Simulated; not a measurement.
## STM study: Ca(100) (Im-3m bulk, 5 atomic planes (those closer than 0.6 Å count as one), 8 Å)

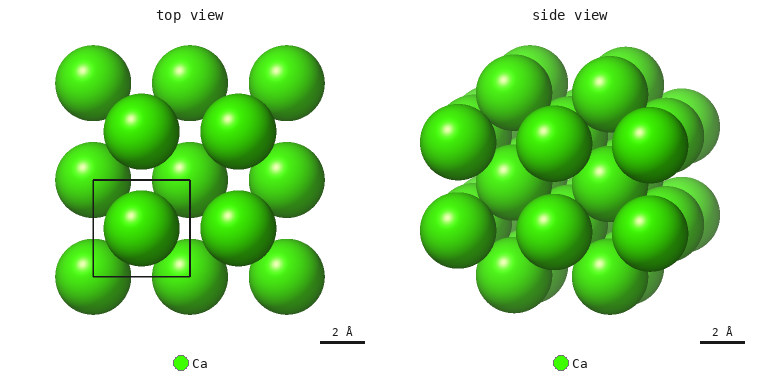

The relaxed structure from above and from the side.

These are results of DFT PBE, scalar-relativistic, plane waves, PAW, not measurements. Cutoff 420 eV, 19 × 19 k-points, Gaussian smearing 0.1 eV, dipole correction. The slab is a cut without reconstruction beyond its cell, at the source's lattice constants, with its lower half held fixed and the rest relaxed. Relaxation changes the spacing of inner planes by up to 9 %, all the same way; the held half keeps the source's spacing. This isn't the element's usual fcc form. No spin polarisation. The run warns that the functional's potential is rough in the thin density of the vacuum, where the tip is; weak contrasts and barriers may feel it.

Images follow the Tersoff–Hamann model: the current is the local density of the sample's states between the Fermi level and the bias, at the tip's centre. Bias windows are sharp sums over the levels of the k mesh.

```
Ca
1.0
     4.48000    0.00000    0.00000
     0.00000    4.48000    0.00000
     0.00000    0.00000   28.96000
Ca
5
Cartesian
  2.2400 2.2400 10.0000
  0.0000 0.0000 12.2400
  2.2400 2.2400 14.2819
  0.0000 0.0000 16.3268
  2.2400 2.2400 18.4364
```

### 1. One image

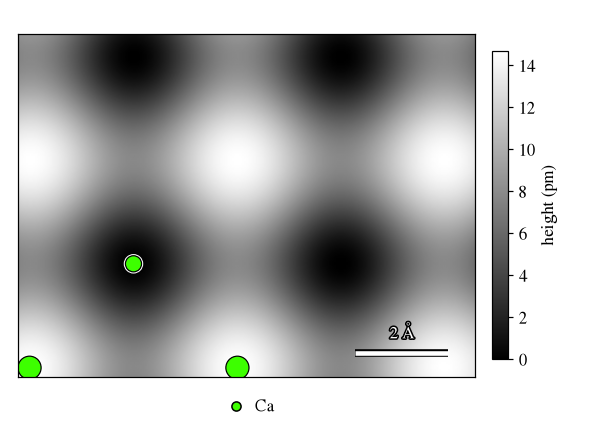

Constant-current image at a set point of 7.5 × 10⁻⁵ e/Å³ of this surface, sample bias −1.00 V. The atoms seen from above are drawn over one corner (deeper ones smaller).

**What lies under the maxima and minima of this image?**

The brightest spots lie over the top Ca atoms; the darkest points are over the sites above the Ca atoms 2.1 Å below the top plane. The corrugation is 15 pm at a mean tip height of 4.5 Å.

### 2. Approach curves

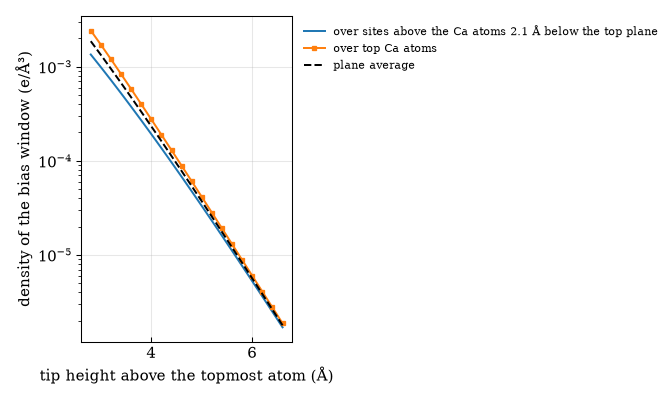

Approach curves over this surface at a sample bias of −2.00 V.

**How fast does the current decay, and what apparent barrier height does that imply?**

Near 4 Å the plane average falls as exp(−1.80 z/Å), a factor of 6 per ångström, which gives an apparent barrier of 3.1 eV (0.952 eV Å² times the slope squared). The vacuum level lies 2.71 eV above zero bias. The curve is still bending at 4 Å, since the potential hasn't yet risen to the vacuum level: further out the slope reaches 1.91 per Å, an apparent barrier of 3.5 eV. That far value is above 2.71 eV. At 4 Å the 0.25 eV of states nearest the highest filled state carry 18 % of the density, so deeper states, or ones away from the zone centre, set the barrier.

### 3. Bias series

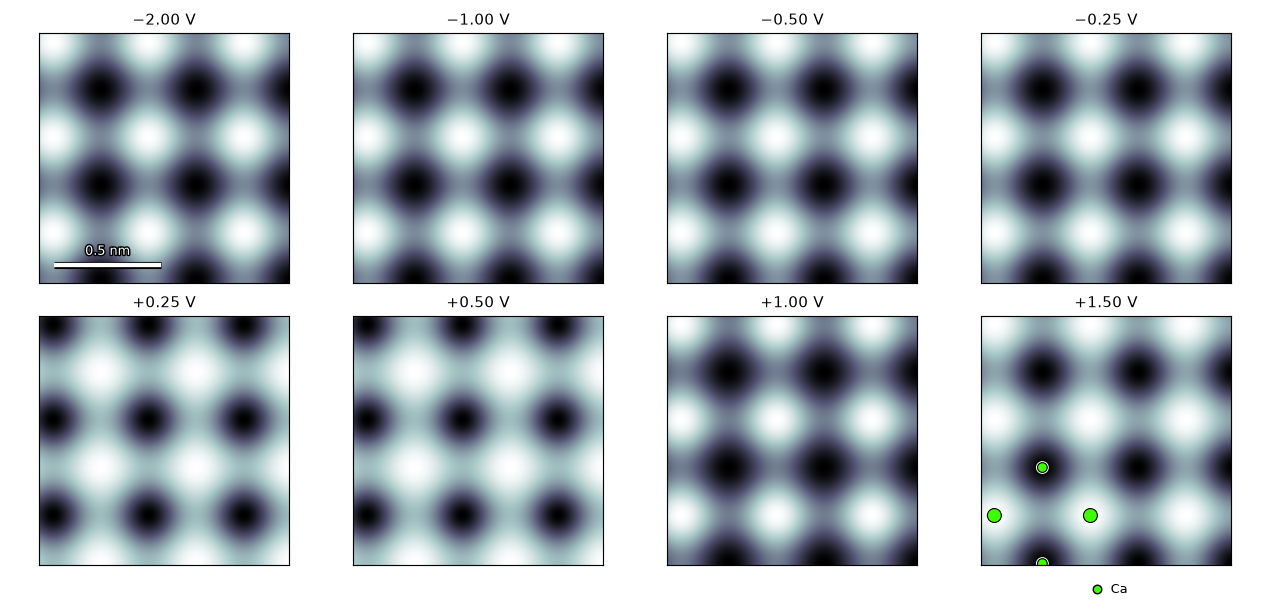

Constant-current images of this surface at 8 sample biases, each on its own colour scale; the last has the atoms seen from above drawn over one corner (deeper ones smaller).

**How do the images change with bias?**

| bias | set point (e/Å³) | corrugation | brightest over |
| --- | --- | --- | --- |
| −2.00 V | 2.3 × 10⁻⁴ | 20 pm | top Ca atoms |
| −1.00 V | 1.8 × 10⁻⁴ | 19 pm | top Ca atoms |
| −0.50 V | 9.2 × 10⁻⁵ | 15 pm | top Ca atoms |
| −0.25 V | 4.2 × 10⁻⁵ | 6 pm | top Ca atoms |
| +0.25 V | 1.3 × 10⁻⁴ | 36 pm | sites above the Ca atoms 2.1 Å below the top plane |
| +0.50 V | 2.1 × 10⁻⁴ | 47 pm | sites above the Ca atoms 2.1 Å below the top plane |
| +1.00 V | 1.2 × 10⁻³ | 16 pm | top Ca atoms |
| +1.50 V | 2.0 × 10⁻³ | 37 pm | top Ca atoms |

The slab has states at the Fermi level, so this model gives a current down to small biases. Its work function (top face) is 2.71 eV.

The weakest contrasts here depend on the k mesh and on the tip.

Time and hardware: of two timed runs behind this (inputs of 5 atoms), the shorter took 81 s of wall time and the longer 3.9 min, on one thread of Arm Neoverse V1. Of these: PBE relaxation, 81 s. Launch command: `dft run input.yaml --threads 1 --pin off --max-ram 2211MiB --backend cpu --events-out ev --progress --plain --runs-dir out`. The hosts were shared with other jobs. The program was a development build.
